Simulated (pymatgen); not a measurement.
# SrNi₅As₃: X-ray and neutron lines compared

SrNi₅As₃ (space group Cmcm, No. 63), a = 3.734 Å, b = 12.140 Å and c = 11.847 Å (computed by DFT). The two patterns below are simulations from the same structure, for Cu Kα₁ radiation (1.5406 Å) and neutrons of 1.494 Å (without magnetic scattering). The axis Q = 4π sin θ/λ doesn’t depend on the wavelength, so lines of the same planes stand at the same place.

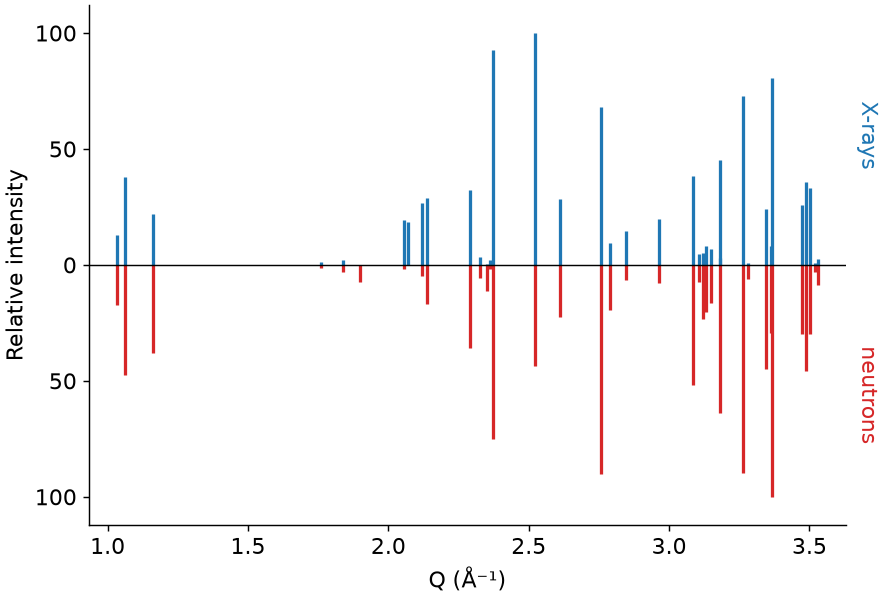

In the range that both cover, (132) (d = 2.490 Å) is the strongest line with X-rays and (200) (d = 1.867 Å) with neutrons. (132) goes from 100 % with X-rays to 44 % with neutrons. X-rays scatter from electrons, so Sr with 38 of them outweighs Ni with 28, and the atoms' scattering falls off towards high Q. Neutrons scatter from nuclei, without such a fall-off, and with scattering lengths that have nothing to do with the number of electrons: 7.0 fm for Sr, 6.6 fm for As and 10.3 fm for Ni. The X-ray pattern was computed with B factors of 0.6 to 0.7 Å², the neutron pattern with B factors of 0.6 to 0.8 Å². Both patterns are scaled to their strongest line in the range shown; lines under about 1 % are missing.

Measured cost of the runs behind these results (pymatgen, SrNi5As3), all on 1 thread of Arm Neoverse V2, shared host:

| run | wall time |
| --- | --- |
| X-ray powder pattern | 1.2 s |
| neutron powder pattern | 1.4 s |
